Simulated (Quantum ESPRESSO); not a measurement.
# Si: Raman lines

Si (space group Fd3̄m, No. 227); a = 5.394 Å. Zone-centre modes computed with LDA in Quantum ESPRESSO, at the computed lattice constants. Each line is drawn with a width of 10 cm⁻¹, chosen for the plot; the lines are those of transverse modes, and the longitudinal ones of polar modes lie higher.

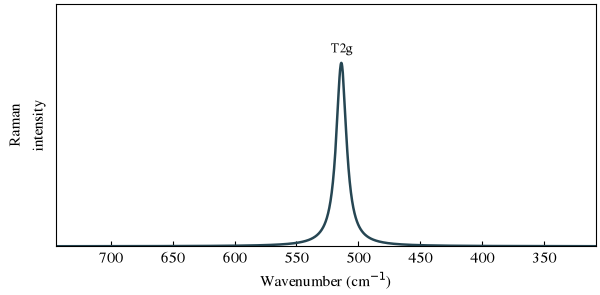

With two atoms in the primitive cell there are 3 optical modes. They coincide at 513.8 cm⁻¹. No mode appears in both spectra, as must be in a crystal with inversion symmetry.

The crystal structure behind this run, an ordinary form of Si, was measured under non-ambient conditions.

Wall times in the study that this comes from, which may hold more runs than are used here (LDA, Si, 2 atoms, k-mesh 12×12×12, cutoff 32 Ry), on shared hosts:

| program | run | hardware | wall time |
| --- | --- | --- | --- |
| Quantum ESPRESSO's pw.x | SCF | 4 MPI ranks of Arm Neoverse N1 | 3.8 s |
| Quantum ESPRESSO's ph.x | phonons by linear response | 4 MPI ranks of Arm Neoverse N1 | 2.2 min |
| Quantum ESPRESSO's dynmat.x | zone-centre modes, IR and Raman | 1 thread of Arm Neoverse N1 | 0.54 s |

Each time is that of one step. Some steps read the files of earlier runs, which need not all be listed here.

[This study's Quantum ESPRESSO runs used a patched development version (8.0dev).]
